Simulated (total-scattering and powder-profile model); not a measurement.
# G(r) of Li₃P₇ with X-rays and with neutrons

Li₃P₇ (space group P2₁2₁2₁, No. 19), a = 7.619 Å, b = 9.798 Å and c = 10.487 Å (computed by DFT). Both functions were computed from this structure, cut at Q = 35 Å⁻¹.

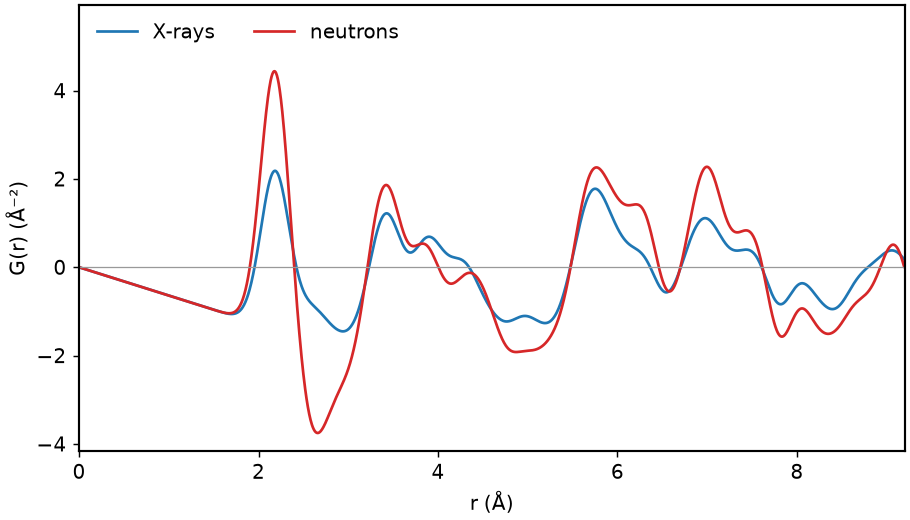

Every pair of atoms contributes at the same distance to both curves, but not with the same weight, since it counts by the product of what both atoms scatter. Li–P pairs, nearest at 2.50 Å, have a weight of 0.35 with X-rays and −1.07 with neutrons (1 would be a pair of average scatterers). With a negative weight such pairs lower the curve where they lie. X-rays weigh atoms by their electrons (P 15 and Li 3), neutrons by nuclear scattering lengths (P 5.1 fm and Li −1.9 fm). The run says nothing on whether this crystal structure is the stable one.
